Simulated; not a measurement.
# Band structures of CsSnBr₃ and CsPbBr₃

CsSnBr₃ and CsPbBr₃ in one structure type (Pm3̄m), both calculated with the PBEsol functional. They differ in one element alone, Sn and Pb, which stand in one column of the periodic table. Each panel has its zero at its own valence-band top.

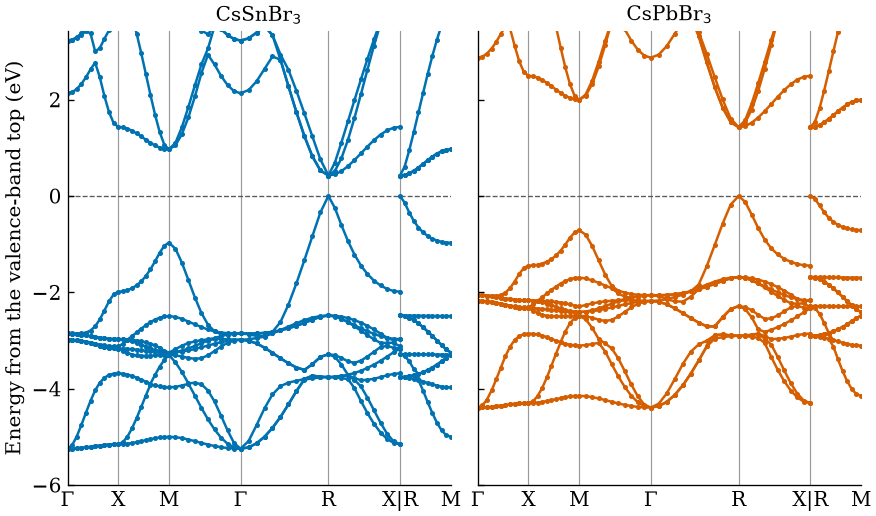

| compound | a (Å) | gap on the path (eV) | kind | valence top | conduction bottom |
| --- | --- | --- | --- | --- | --- |
| CsSnBr₃ | 5.84 | 0.42 | direct | R | R |
| CsPbBr₃ | 5.87 | 1.43 | direct | R | R |

From CsSnBr₃ to CsPbBr₃ the gap rises, from 0.42 to 1.43 eV. Both gaps are direct on this path. Spin–orbit coupling is left out, which matters most for the heaviest of them.

Run times and hardware (SCF, bands and DOS, PBEsol, 5 atoms, k-mesh 6×6×6, cutoff 420 eV, dense mesh 8×8×8), on shared hosts:

| formula | hardware | wall time |
| --- | --- | --- |
| CsSnBr3 | 4 threads of Arm Neoverse V1 | 9.9 s |
| CsPbBr3 | 4 threads of AMD EPYC 9R14 (Zen 4) | 5.3 s |
